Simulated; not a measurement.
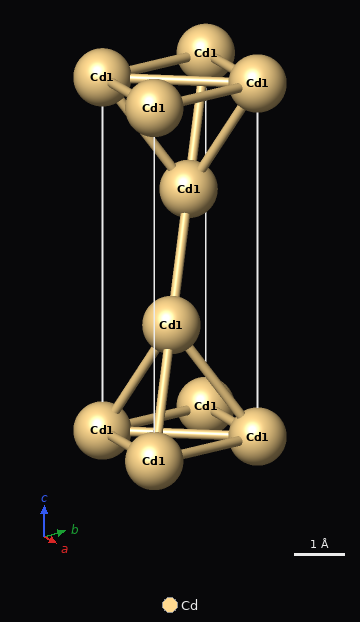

*The starting structure (ball-and-stick view of the cell 3 times as large as that of the calculation, set on its symmetry axes, seen slightly off an axis; atoms are numbered from 1 in the order of the input).*

Near neighbours in the crystal (not all of them lie inside the picture): Cd has 12 Cd at 3.07 to 3.22 Å.

## Run report: Cd, geometry relaxation (part 1 of 2)

The run: geometry relaxation of Cd (R-3m, 1 atom in the cell). Method and program: DFT, PBE, plane waves, PAW, spin-polarised.

The structure derives from a Materials Project entry. Figures and captions count atoms from 1; the log counts them from 0 in places.

Input file
```yaml
crystal:
  lattice:
    - [1.6080291515, 0.9283960635, 2.44928741]
    - [-1.6080291515, 0.9283960635, 2.44928741]
    - [0.0, -1.856792127, 2.44928741]
  atoms:
    - { symbol: Cd, position: [0.0, 0.0, 0.0], spin: 0.2 }
basis:
  ecutwfc: 420
kpoints:
  mp_grid: { grid: [12, 12, 12] }
hamiltonian:
  xc: pbe
scf:
  occupations: { method: gaussian, width: 0.1 }
output:
  forces: true
  eigenvalues: true
  stress: true
relax:
  adjacent_minimum: "off"
  f_tol: 0.02
  max_steps: 70
  cell: { stress_tol: 0.1 }
magnetization:
  spin_polarized: true
```

Run on 2 threads of Arm Neoverse V2, 24 GiB of memory available, shared host.

Command:
```bash
dft run input.yaml --threads 2 --pin off --max-ram 5120MiB --backend cpu --events-out ev --progress --plain --runs-dir out
```

Log
```
Engine: dft, aarch64-unknown-linux-gnu
Pseudopotentials: kind: paw
Pseudopotential: Cd, paw, valence charge 20, recommended cutoff 420 eV (normal), Cd.paw
Functional definition: PBE
  parameter kappa = 0.804
  parameter beta = 0.06672455060314922
  exchange = pbe_x(kappa = kappa, mu = beta*pi^2/3)
  correlation = pbe_c(beta = beta)
Crystal: 1 atoms, lattice volume = 21.939 Å³
Basis set: ecut = 420 eV, 435 PW (Γ), exchange–correlation on 48×48×48 points (8 copies of the dense FFT grid, shifted against one another)
Bands: 15, of which v1, the nominal top of the filled ones, is band 10 counted from 1 (9 counted from 0)
Symmetry: 12 space group operations
Space group: R-3m (ITA 166), of the structure as read, at distance tolerance 2.8e-5 Å
Magnetic group: BNS 166.97 (UNI 1327), of the structure as read, at distance tolerance 2.8e-5 Å
k-points: 189 of 1728
Non-local potential: Cd, projectors of the file, l = 0: 3, l = 1: 2, l = 2: 2, l = 3: 1
PAW form: soft (Blöchl's): semilocal exchange-correlation on the pseudo side does not see the compensation charge
PAW one-centre angular grid: Cd, 590 points (default); XC on 64 Gauss nodes
Initial density: superposition of atomic densities (chi_scale 0.1, normalization cell)
Starting moments: Σ|m| = 0.2 μB on 1 of 1 site
Initial wavefunctions: pseudopotential atomic-orbital guess
Functional: x = pbe(κ = 0.804, μ = 0.2195149727645171), c = pbe(β = 0.06672455060314922)
iter 1 solved again at ethr=9.72e-4 eV; its pass at ethr=3.10e-3 eV (dr2=1.94e-1 eV) is discarded
SCF iter   1: F=—  HF=-8254.483261 eV  |F-HF|=—  |Δ(HF+E_count)|=         —  Δρ=2.49e-2 (↑2.49e-2 ↓7.94e-3)  dr2=1.94e-1  dr2_m=3.32e-2  M=0.011 μB ∫|m|=0.011 μB  β_m=0.30  ethr=9.72e-4  ⟨swp⟩=1.0  Hψ=36640  notcnv=0
preconditioner: auto → none  [metal: Δε(μ)=0.001 eV  Ē_g=17.587 eV  σ=0.100 eV  W_gap=0.01  n_scr=8 (ndim 8)  ℏωp=27.5 eV  f_vac=0.000  D(μ)=0.38/eV (n_scr^D=0)  sad-step TF]
SCF iter   2: F=—  HF=-8254.460377 eV  |F-HF|=—  |Δ(HF+E_count)|=   2.29e-2  Δρ=1.71e-2 (↑1.71e-2 ↓7.22e-3)  dr2=9.95e-2  dr2_m=1.70e-2  M=0.008 μB ∫|m|=0.008 μB  β_m=0.30  ethr=9.71e-4  ⟨swp⟩=2.0  Hψ=7229  notcnv=0
SCF iter   3: F=—  HF=-8254.438456 eV  |F-HF|=—  |Δ(HF+E_count)|=   2.19e-2  Δρ=9.03e-3 (↑6.25e-3 ↓9.03e-3)  dr2=7.51e-3  dr2_m=8.78e-3  M=0.006 μB ∫|m|=0.006 μB  β_m=0.30  ethr=4.97e-4  ⟨swp⟩=2.1  Hψ=9837  notcnv=0  defer=52
SCF iter   4: F=—  HF=-8254.440057 eV  |F-HF|=—  |Δ(HF+E_count)|=   1.60e-3  Δρ=4.91e-3 (↑4.91e-3 ↓4.59e-3)  dr2=4.22e-5  dr2_m=4.51e-3  M=0.004 μB ∫|m|=0.004 μB  β_m=0.30  ethr=3.76e-5  ⟨swp⟩=2.5  Hψ=11860  notcnv=0  defer=52
SCF iter   5: F=—  HF=-8254.440581 eV  |F-HF|=—  |Δ(HF+E_count)|=   5.25e-4  Δρ=3.46e-3 (↑3.35e-3 ↓3.46e-3)  dr2=1.97e-5  dr2_m=2.32e-3  M=0.003 μB ∫|m|=0.003 μB  β_m=0.30  ethr=2.11e-7  ⟨swp⟩=2.2  Hψ=8440  notcnv=0  defer=52
SCF iter   6: F=—  HF=-8254.440908 eV  |F-HF|=—  |Δ(HF+E_count)|=   3.26e-4  Δρ=2.44e-3 (↑2.43e-3 ↓2.44e-3)  dr2=5.47e-7  dr2_m=1.19e-3  M=0.002 μB ∫|m|=0.002 μB  β_m=0.30  ethr=9.87e-8  ⟨swp⟩=2.0  Hψ=9158  notcnv=0  defer=52
SCF iter   7: F=—  HF=-8254.441017 eV  |F-HF|=—  |Δ(HF+E_count)|=   1.09e-4  Δρ=1.75e-3 (↑1.75e-3 ↓1.74e-3)  dr2=4.03e-8  dr2_m=6.12e-4  M=0.002 μB ∫|m|=0.002 μB  β_m=0.30  ethr=2.73e-9  ⟨swp⟩=2.0  Hψ=9169  notcnv=0  defer=52
Mixer restart at iter 7: flushing history
spin-set hold released at iteration 7 (site moments contracting): the magnetisation degrees of freedom join the quasi-Newton model from the next iteration; the mixer history was flushed
SCF iter   8: F=—  HF=-8254.441074 eV  |F-HF|=—  |Δ(HF+E_count)|=   5.68e-5  Δρ=1.26e-3 (↑1.26e-3 ↓1.25e-3)  dr2=2.92e-8  dr2_m=3.14e-4  M=0.001 μB ∫|m|=0.001 μB  β_m=0.65  ethr=2.02e-10  ⟨swp⟩=2.0  Hψ=9178  notcnv=0  defer=52
SCF iter   9: F=—  HF=-8254.441134 eV  |F-HF|=—  |Δ(HF+E_count)|=   5.99e-5  Δρ=1.07e-5 (↑8.43e-6 ↓1.07e-5)  dr2=4.58e-9  dr2_m=1.69e-8  M=0.000 μB ∫|m|=0.000 μB  β_m=0.82  ethr=1.46e-10  ⟨swp⟩=3.0  Hψ=11391  notcnv=0  defer=52
SCF iter  10: F=—  HF=-8254.441134 eV  |F-HF|=—  |Δ(HF+E_count)|=   1.96e-9  Δρ=4.68e-6 (↑4.68e-6 ↓3.68e-6)  dr2=6.24e-9  dr2_m=1.63e-9  M=0.000 μB ∫|m|=0.000 μB  β_m=0.87  ethr=2.29e-11  ⟨swp⟩=5.7  Hψ=19643  notcnv=0
SCF iter  11: F=—  HF=-8254.441134 eV  |F-HF|=—  |Δ(HF+E_count)|=   6.49e-9  Δρ=3.86e-6 (↑3.79e-6 ↓3.86e-6)  dr2=9.04e-9  dr2_m=1.59e-10  M=0.000 μB ∫|m|=0.000 μB  β_m=0.69  ethr=2.29e-11  ⟨swp⟩=3.4  Hψ=16489  notcnv=0
SCF iter  12: F=—  HF=-8254.441134 eV  |F-HF|=—  |Δ(HF+E_count)|=   2.27e-9  Δρ=1.57e-6 (↑1.57e-6 ↓1.50e-6)  dr2=1.40e-9  dr2_m=3.80e-11  M=0.000 μB ∫|m|=0.000 μB  β_m=0.84  ethr=2.29e-11  ⟨swp⟩=3.0  Hψ=12961  notcnv=0
SCF iter  13: F=-8254.441134 eV  HF=-8254.441134 eV  |F-HF|=4.00e-11  |Δ(HF+E_count)|=  3.22e-10  Δρ=3.21e-7 (↑3.21e-7 ↓2.86e-7)  dr2=5.58e-11  dr2_m=1.86e-12  M=0.000 μB ∫|m|=0.000 μB  ethr=6.99e-12  ⟨swp⟩=2.3  Hψ=11254  notcnv=0
WARN: the starting moments were not kept: the SCF closed with an absolute magnetisation of 1.5e-6 μB, where they sum to 0.2 μB in size (1 site). That is at most 0.1 of that sum. Measured as dr2_m measures the in/out step, that magnetisation stands 3.1e-13 eV from none, at or under the dr2_threshold of 1.0e-7 eV: it is no larger than a step whose dr2_m would equal this threshold. The system may hold no moment; this SCF shows only that its start led to no more than that. To try another start: raise the starting moments (crystal.atoms[].spin, magnetization.per_species, magnetization.initial_magnetization, or on a non-collinear deck that types none of these the spinor_matrix: blocks that start its atoms; where the total moment is fixed, keep their sum and leave initial_magnetization as it is; typed ones take the place of any that the run laid by itself, positive ones on a crystal's lanthanoids without a Hubbard term where scf.initial_density.shell_occupations: [] is typed) or, if the notice of its spin-set hold's release reads "site moments contracting" or "site moments show no strong build", lengthen the hold (scf.mixing.spin_hold: { on: { confirm: 4 } }). Each may lead to a state that holds a moment. A second SCF, from the converged charge density, with the starting moments and any scf.initial_density.shell_occupations laid on it anew, would have followed, and was not run: the deck does not ask for one (magnetization.retry_lost_moments is false, the default). To let it run, set magnetization.retry_lost_moments: true and run the deck again, where that key's refused combinations let it; where memory then withholds it, that run's warning says so.
SCF 1 converged in 13 iterations: F = -8254.441134 eV  dr2 = 5.58e-11
  greatest PAW one-centre occupation: 1.000 electrons in one spin orbital (limit 2), on the Cd atom at site 0 (counted from 0), in its partial waves of l = 0
relax step   1: F+E_penalty+E_count = -8254.44113401 eV  Δ(F+E_penalty+E_count) = +0.000e0 eV  max|allowed force component| = 0.000e0 eV/Å  Δτ_max = 0.0000 Å  P = +1.997 GPa  Ω = 21.939 Å³  (13 SCF iters, dr2 threshold 1.00e-7 eV, accepted)
Crystal: 1 atoms, lattice volume = 22.865 Å³
Basis set: ecut = 420 eV, 471 PW (Γ), exchange–correlation on 48×48×48 points (8 copies of the dense FFT grid, shifted against one another)
Initial density: handed on by an earlier stage of this run
Starting moments: Σ|m| = 0.2 μB on 1 of 1 site; this step starts from the density that it was given
Initial wavefunctions: those handed on with the density
iter 1 solved again at ethr=4.23e-6 eV; its pass at ethr=3.10e-3 eV (dr2=8.47e-4 eV) is discarded
SCF iter   1: F=—  HF=-8254.448305 eV  |F-HF|=—  |Δ(HF+E_count)|=         —  Δρ=1.22e-3 (↑1.22e-3 ↓7.38e-4)  dr2=9.32e-4  dr2_m=2.81e-5  M=-0.001 μB ∫|m|=0.001 μB  β_m=0.30  ethr=4.23e-6  ⟨swp⟩=2.1  Hψ=40789  notcnv=0
preconditioner: auto → none  [metal: Δε(μ)=0.003 eV  Ē_g=17.677 eV  σ=0.100 eV  W_gap=0.02  n_scr=8 (ndim 8)  ℏωp=26.9 eV  f_vac=0.000  D(μ)=0.44/eV (n_scr^D=0)]
SCF iter   2: F=—  HF=-8254.448057 eV  |F-HF|=—  |Δ(HF+E_count)|=   2.48e-4  Δρ=5.19e-4 (↑5.19e-4 ↓2.79e-4)  dr2=1.20e-4  dr2_m=1.39e-5  M=-0.001 μB ∫|m|=0.001 μB  β_m=0.38  ethr=4.23e-6  ⟨swp⟩=2.1  Hψ=7235  notcnv=0
SCF iter   3: F=—  HF=-8254.448032 eV  |F-HF|=—  |Δ(HF+E_count)|=   2.46e-5  Δρ=2.18e-4 (↑2.18e-4 ↓1.82e-4)  dr2=1.49e-5  dr2_m=3.52e-6  M=-0.000 μB ∫|m|=0.000 μB  β_m=0.57  ethr=6.02e-7  ⟨swp⟩=2.1  Hψ=7157  notcnv=0
SCF iter   4: F=—  HF=-8254.448052 eV  |F-HF|=—  |Δ(HF+E_count)|=   1.99e-5  Δρ=2.36e-5 (↑2.22e-5 ↓2.36e-5)  dr2=1.96e-7  dr2_m=2.91e-8  M=-0.000 μB ∫|m|=0.000 μB  β_m=0.71  ethr=7.46e-8  ⟨swp⟩=2.1  Hψ=8758  notcnv=0
iter 5 did not close the SCF: its close was put off for a magnetic moment that had not settled (scf_convergence_deferred on its scf_iter line)
SCF iter   5: F=-8254.448052 eV  HF=-8254.448052 eV  |F-HF|=3.69e-10  |Δ(HF+E_count)|=   6.23e-8  Δρ=5.68e-6 (↑2.82e-6 ↓5.68e-6)  dr2=3.62e-9  dr2_m=1.76e-9  M=-0.000 μB ∫|m|=0.000 μB  β_m=0.85  ethr=5.00e-10  ⟨swp⟩=4.2  Hψ=21872  notcnv=0
iter 6 did not close the SCF: its close was put off for a magnetic moment that had not settled (scf_convergence_deferred on its scf_iter line)
SCF iter   6: F=-8254.448052 eV  HF=-8254.448052 eV  |F-HF|=7.28e-11  |Δ(HF+E_count)|=   2.64e-9  Δρ=6.59e-7 (↑4.18e-7 ↓6.59e-7)  dr2=1.97e-11  dr2_m=5.40e-11  M=-0.000 μB ∫|m|=0.000 μB  β_m=0.93  ethr=1.81e-11  ⟨swp⟩=1.0  Hψ=15892  notcnv=0
SCF iter   7: F=-8254.448052 eV  HF=-8254.448052 eV  |F-HF|=1.82e-12  |Δ(HF+E_count)|=  1.20e-10  Δρ=7.81e-8 (↑7.81e-8 ↓7.24e-8)  dr2=3.98e-14  dr2_m=1.17e-12  M=-0.000 μB ∫|m|=0.000 μB  ethr=1.00e-12  ⟨swp⟩=1.0  Hψ=13972  notcnv=0
the starting moments were not kept: the SCF closed with an absolute magnetisation of 1.3e-6 μB, where they sum to 0.2 μB in size (1 site). That is at most 0.1 of that sum. Measured as dr2_m measures the in/out step, that magnetisation stands 2.1e-13 eV from none, at or under the dr2_threshold of 1.0e-7 eV: it is no larger than a step whose dr2_m would equal this threshold.
SCF 2 converged in 7 iterations: F = -8254.448052 eV  dr2 = 3.98e-14
relax step   2: F+E_penalty+E_count = -8254.44805217 eV  Δ(F+E_penalty+E_count) = -6.918e-3 eV  max|allowed force component| = 0.000e0 eV/Å  Δτ_max = 0.0000 Å  P = +0.097 GPa  Ω = 22.865 Å³  energy of the carried Pulay correction = -3.470e-4 eV  (7 SCF iters, dr2 threshold 1.00e-7 eV, accepted)
Crystal: 1 atoms, lattice volume = 23.128 Å³
Basis set: ecut = 420 eV, 483 PW (Γ), exchange–correlation on 48×48×48 points (8 copies of the dense FFT grid, shifted against one another)
iter 1 solved again at ethr=2.62e-7 eV; its pass at ethr=3.10e-3 eV (dr2=5.23e-5 eV) is discarded
SCF iter   1: F=—  HF=-8254.450950 eV  |F-HF|=—  |Δ(HF+E_count)|=         —  Δρ=3.47e-4 (↑3.47e-4 ↓2.53e-4)  dr2=6.23e-5  dr2_m=6.57e-6  M=-0.000 μB ∫|m|=0.000 μB  β_m=0.30  ethr=2.62e-7  ⟨swp⟩=2.6  Hψ=41256  notcnv=0
preconditioner: auto → none  [metal: Δε(μ)=0.046 eV  Ē_g=17.579 eV  σ=0.100 eV  W_gap=0.25  n_scr=8 (ndim 8)  ℏωp=26.7 eV  f_vac=0.000  D(μ)=0.31/eV (n_scr^D=0)]
SCF iter   2: F=—  HF=-8254.450946 eV  |F-HF|=—  |Δ(HF+E_count)|=   3.91e-6  Δρ=2.06e-4 (↑2.06e-4 ↓1.68e-4)  dr2=1.76e-5  dr2_m=3.31e-6  M=-0.000 μB ∫|m|=0.000 μB  β_m=0.45  ethr=2.62e-7  ⟨swp⟩=2.1  Hψ=7733  notcnv=0
SCF iter   3: F=—  HF=-8254.450951 eV  |F-HF|=—  |Δ(HF+E_count)|=   5.23e-6  Δρ=7.48e-5 (↑7.48e-5 ↓6.20e-5)  dr2=2.02e-6  dr2_m=4.46e-7  M=-0.000 μB ∫|m|=0.000 μB  β_m=0.54  ethr=8.82e-8  ⟨swp⟩=1.0  Hψ=5710  notcnv=0
iter 4 did not close the SCF: its close was put off for a magnetic moment that had not settled (scf_convergence_deferred on its scf_iter line)
SCF iter   4: F=-8254.450953 eV  HF=-8254.450953 eV  |F-HF|=6.91e-9  |Δ(HF+E_count)|=   1.22e-6  Δρ=7.97e-6 (↑7.97e-6 ↓5.92e-6)  dr2=1.60e-8  dr2_m=3.35e-9  M=-0.000 μB ∫|m|=0.000 μB  β_m=0.75  ethr=5.00e-10  ⟨swp⟩=2.3  Hψ=19120  notcnv=0
iter 5 did not close the SCF: its close was put off for a magnetic moment that had not settled (scf_convergence_deferred on its scf_iter line)
SCF iter   5: F=-8254.450953 eV  HF=-8254.450953 eV  |F-HF|=1.35e-10  |Δ(HF+E_count)|=   9.90e-9  Δρ=9.60e-7 (↑3.78e-7 ↓9.60e-7)  dr2=2.36e-10  dr2_m=5.38e-11  M=-0.000 μB ∫|m|=0.000 μB  β_m=0.85  ethr=8.00e-11  ⟨swp⟩=1.7  Hψ=15886  notcnv=0
SCF iter   6: F=-8254.450953 eV  HF=-8254.450953 eV  |F-HF|=7.28e-12  |Δ(HF+E_count)|=  2.73e-11  Δρ=1.47e-7 (↑1.42e-7 ↓1.47e-7)  dr2=2.43e-13  dr2_m=4.28e-12  M=-0.000 μB ∫|m|=0.000 μB  ethr=1.18e-12  ⟨swp⟩=1.0  Hψ=15679  notcnv=0
the starting moments were not kept: the SCF closed with an absolute magnetisation of 1.2e-6 μB, where they sum to 0.2 μB in size (1 site). That is at most 0.1 of that sum. Measured as dr2_m measures the in/out step, that magnetisation stands 2.4e-13 eV from none, at or under the dr2_threshold of 1.0e-7 eV: it is no larger than a step whose dr2_m would equal this threshold.
SCF 3 converged in 6 iterations: F = -8254.450953 eV  dr2 = 2.43e-13
relax step   3: F+E_penalty+E_count = -8254.45095265 eV  Δ(F+E_penalty+E_count) = -2.900e-3 eV  max|allowed force component| = 0.000e0 eV/Å  Δτ_max = 0.0000 Å  P = -0.305 GPa  Ω = 23.128 Å³  energy of the carried Pulay correction = -4.397e-4 eV  (6 SCF iters, dr2 threshold 1.00e-7 eV, accepted)
Crystal: 1 atoms, lattice volume = 23.151 Å³
Basis set: ecut = 420 eV, 463 PW (Γ), exchange–correlation on 48×48×48 points (8 copies of the dense FFT grid, shifted against one another)
iter 1 solved again at ethr=9.30e-8 eV; its pass at ethr=3.10e-3 eV (dr2=1.86e-5 eV) is discarded
```

Cost: the run behind this took 19 s on 2 threads of Arm Neoverse V2. The machine was shared, so the time is rough. The program was a development build.
